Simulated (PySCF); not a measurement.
## Localise calculation, with input and output: BH₃F (charge −1)

The run: localise calculation of BH₃F, charge −1, SMILES [BH3-]F. Method and program: O3LYP/cc-pVDZ, RKS, sfX2C (PySCF 2.14.0).

The geometry comes from this level: GFN2-xTB.

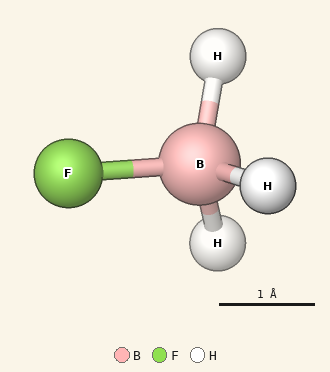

Figure 1. The structure (ball-and-stick view, seen at a tilt). Bond lengths as drawn: B–F 1.45 Å and B–H 1.23 Å.

### Input (input.py)
```python
# [BH3-]F
import numpy
from pyscf import gto, dft, lo
from rdkit import Chem

rd = Chem.MolFromMolFile('mol.sdf', removeHs=False, sanitize=False)
xyz = rd.GetConformer().GetPositions()
geom = [(a.GetSymbol(), tuple(x)) for a, x in zip(rd.GetAtoms(), xyz)]
for s, x in geom:
    print('%-2s %12.6f %12.6f %12.6f' % (s, *x))

system = gto.Mole()
system.atom = geom
system.charge = -1
system.basis = 'cc-pvdz'
system.max_memory = 1860
system.verbose = 4
system.build()

mf = dft.RKS(system, xc='o3lyp')
mf = mf.x2c()
mf = mf.density_fit(auxbasis='def2-universal-jkfit')
mf.kernel()

etot = mf.e_tot
print('E = %.10f Eh' % etot)
occ = mf.mo_coeff[:, 2:system.nelec[0]]
loc = lo.Boys(system, occ).kernel()
r1 = numpy.einsum('xij,ip,jp->px', system.intor('int1e_r'), loc, loc)
spread = numpy.einsum('ij,ip,jp->p', system.intor('int1e_r2'), loc, loc) - (r1 ** 2).sum(1)
centres = r1 * 0.529177
print('orbital  centre (A)  spread (bohr^2)')
for i, (c, s) in enumerate(zip(centres, spread), 1):
    print('%3d %9.4f %9.4f %9.4f %9.4f' % (i, *c, s))
```

### File mol.sdf
```

     RDKit          3D

  5  4  0  0  0  0  0  0  0  0999 V2000
   -0.0357    0.0293   -0.0339 B   0  0  0  0  0  0  0  0  0  0  0  0
    0.8556   -0.7179    0.8270 F   0  0  0  0  0  0  0  0  0  0  0  0
   -1.0673    0.2642    0.5881 H   0  0  0  0  0  0  0  0  0  0  0  0
   -0.2746   -0.6513   -1.0275 H   0  0  0  0  0  0  0  0  0  0  0  0
    0.5221    1.0757   -0.3536 H   0  0  0  0  0  0  0  0  0  0  0  0
  2  1  1  0
  3  1  1  0
  4  1  1  0
  5  1  1  0
M  CHG  1   1  -1
M  END
$$$$
```

Run on 1 thread of Intel Xeon (Granite Rapids), 64 GiB of memory available, shared host.

Launched with:
```bash
OMP_NUM_THREADS=1 python input.py
```

### Log
```
B     -0.035700     0.029300    -0.033900
F      0.855600    -0.717900     0.827000
H     -1.067300     0.264200     0.588100
H     -0.274600    -0.651300    -1.027500
H      0.522100     1.075700    -0.353600

PySCF version 2.14.0

[INPUT] num. atoms = 5
[INPUT] num. electrons = 18
[INPUT] charge = -1
[INPUT] spin (= nelec alpha-beta = 2S) = 0
[INPUT] symmetry False subgroup None
[INPUT] Mole.unit = angstrom
[INPUT] Symbol           X                Y                Z      unit          X                Y                Z       unit  Magmom
[INPUT]  1 B     -0.035700000000   0.029300000000  -0.033900000000 AA   -0.067463222647   0.055368975450  -0.064061715623 Bohr   0.0
[INPUT]  2 F      0.855600000000  -0.717900000000   0.827000000000 AA    1.616849672178  -1.356634384825   1.562803505015 Bohr   0.0
[INPUT]  3 H     -1.067300000000   0.264200000000   0.588100000000 AA   -2.016904692748   0.499265642110   1.111347933857 Bohr   0.0
[INPUT]  4 H     -0.274600000000  -0.651300000000  -1.027500000000 AA   -0.518918793806  -1.230778624929  -1.941693592991 Bohr   0.0
[INPUT]  5 H      0.522100000000   1.075700000000  -0.353600000000 AA    0.986626009635   2.032778392195  -0.668207157646 Bohr   0.0

nuclear repulsion = 30.2843523089768
number of shells = 19
number of NR pGTOs = 73
number of NR cGTOs = 43
basis = cc-pvdz
ecp = {}

******** <class 'pyscf.df.df_jk.DFsfX2C1eRKS'> ********
method = DFsfX2C1eRKS
initial guess = minao
damping factor = 0
level_shift factor = 0
DIIS = <class 'pyscf.scf.diis.CDIIS'>
diis_start_cycle = 1
diis_space = 8
diis_damp = 0
SCF conv_tol = 1e-09
SCF conv_tol_grad = None
SCF max_cycles = 50
direct_scf = False
XC library pyscf.dft.libxc version 7.0.0
    S. Lehtola, C. Steigemann, M. J.T. Oliveira, and M. A.L. Marques.,  SoftwareX 7, 1–5 (2018)
XC functionals = o3lyp
    W.-M. Hoe, A. J. Cohen, and N. C. Handy.,  Chem. Phys. Lett. 341, 319–328 (2001)
    A. J. Cohen and N. C. Handy.,  Mol. Phys. 99, 607 (2001)
radial grids:
    Treutler-Ahlrichs [JCP 102, 346 (1995); DOI:10.1063/1.469408] (M4) radial grids

becke partition: Becke, JCP 88, 2547 (1988); DOI:10.1063/1.454033
pruning grids: <function nwchem_prune>
grids dens level: 3
symmetrized grids: False
atomic radii adjust function: <function treutler_atomic_radii_adjust>
small_rho_cutoff = 0

******** <class 'pyscf.x2c.sfx2c1e.SpinFreeX2CHelper'> ********
approx = 1e
xuncontract = 1
Set gradient conv threshold to 3.16228e-05
Initial guess from minao.
tot grids = 57736
******** <class 'pyscf.df.df.DF'> ********
auxbasis = def2-universal-jkfit
init E= -126.399993735216
  HOMO = -0.343234319605487  LUMO = 0.0193281700376957  gap/eV = 9.86583
cycle= 1 E= -126.497898301878  delta_E= -0.0979  |g|= 0.627  |ddm|= 1.76
  HOMO = 0.129752761350378  LUMO = 0.344325720419555  gap/eV = 5.83883
cycle= 2 E= -126.416030236487  delta_E= 0.0819  |g|= 0.975  |ddm|= 2.54
  HOMO = 0.0123040400325981  LUMO = 0.320164711391441  gap/eV = 8.37732
cycle= 3 E= -126.583779797527  delta_E= -0.168  |g|= 0.0973  |ddm|=  1.7
  HOMO = -0.00352321748085681  LUMO = 0.310991298837113  gap/eV = 8.55838
cycle= 4 E= -126.586481223878  delta_E= -0.0027  |g|= 0.0228  |ddm|= 0.12
  HOMO = -0.00205911197715951  LUMO = 0.31279546910271  gap/eV = 8.56763
cycle= 5 E= -126.58662703383  delta_E= -0.000146  |g|= 0.00262  |ddm|= 0.0245
  HOMO = -0.00183191320612646  LUMO = 0.313003611434636  gap/eV = 8.56711
cycle= 6 E= -126.58662876413  delta_E= -1.73e-06  |g|= 0.000225  |ddm|= 0.00388
  HOMO = -0.00181648565290233  LUMO = 0.313001775094007  gap/eV = 8.56664
cycle= 7 E= -126.586628780327  delta_E= -1.62e-08  |g|= 2.4e-05  |ddm|= 0.000234
  HOMO = -0.00182223581868404  LUMO = 0.312998869022939  gap/eV = 8.56672
cycle= 8 E= -126.586628780478  delta_E= -1.5e-10  |g|= 2.44e-06  |ddm|= 3.32e-05
  HOMO = -0.00182160979692572  LUMO = 0.312999081859676  gap/eV = 8.56671
```

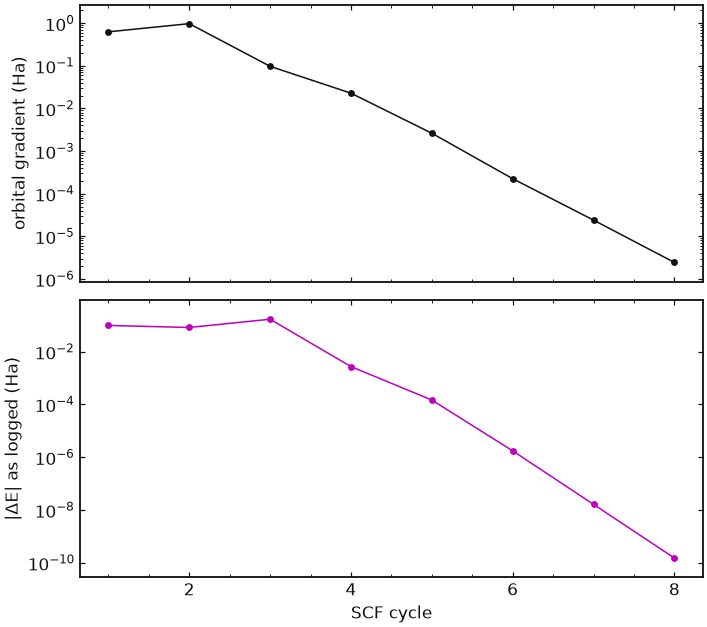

Figure 2. Convergence of the self-consistent field: orbital gradient and size of the energy change against the SCF cycle. The residual falls almost steadily, with no more than small rises.

```
Extra cycle  E= -126.586628780477  delta_E= 9.66e-13  |g|= 3.4e-06  |ddm|= 5.39e-06
converged SCF energy = -126.586628780477
E = -126.5866287805 Eh

******** <class 'pyscf.lo.boys.Boys'> ********
conv_tol = 1e-06
conv_tol_grad = None
max_cycle = 100
max_stepsize = 0.05
max_iters = 20
kf_interval = 5
kf_trust_region = 5
ah_start_tol = 1000000000.0
ah_start_cycle = 1
ah_level_shift = 0
ah_conv_tol = 1e-12
ah_lindep = 1e-14
ah_max_cycle = 40
ah_trust_region = 3
init_guess = atomic
algorithm = ciah
Set conv_tol_grad to 0.000316228
Init f(x)= 16.472089578061  |g|= 2.56735
macro= 1  f(x)= 15.464049761875  delta_f= -1.00804  |g|= 1.99796  4 KF 20 Hx
macro= 2  f(x)= 15.200598997273  delta_f= -0.263451  |g|= 1.14419  3 KF 20 Hx
macro= 3  f(x)= 15.149354297612  delta_f= -0.0512447  |g|= 0.156016  3 KF 11 Hx
macro= 4  f(x)= 15.148383949447  delta_f= -0.000970348  |g|= 0.000276758  3 KF 9 Hx
macro= 5  f(x)= 15.148383949447  delta_f= -1.06581e-14  |g|= 2.8953e-05  1 KF 1 Hx
macro X = 5  f(x)= 15.148383949447  |g|= 2.8953e-05  10 intor 14 KF 61 Hx
orbital  centre (A)  spread (bohr^2)
  1    0.6093   -0.5114    0.5890    1.5393
  2   -0.8684    0.2206    0.4631    3.0812
  3    0.4098    0.8733   -0.2939    3.0838
  4    1.0688   -0.7548    0.6693    1.4538
  5    0.7117   -0.9372    0.8807    1.4539
  6   -0.2311   -0.5155   -0.8357    3.0826
  7    0.8908   -0.5492    1.0320    1.4539
```

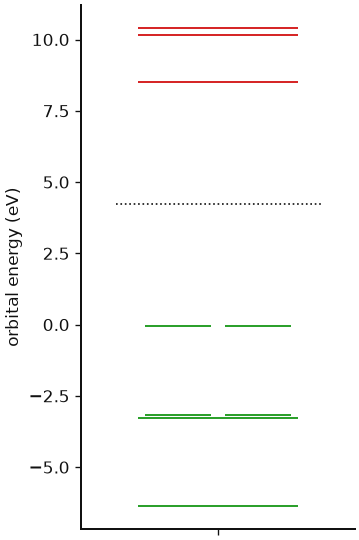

Figure 3. Orbital energies near the frontier; the dotted line parts filled from empty levels, and levels within 0.02 eV of each other stand side by side. Highest filled −0.05 eV, lowest empty 8.52 eV, 8.57 eV apart.

### Key numbers

| quantity | value |
| --- | --- |
| outcome | converged |
| total energy | −126.586629 hartree |
| basis functions | 43 |
| HOMO | −0.05 eV |
| LUMO | 8.52 eV |
| wall time | 1.7 s |
| peak memory | 0.24 GiB |
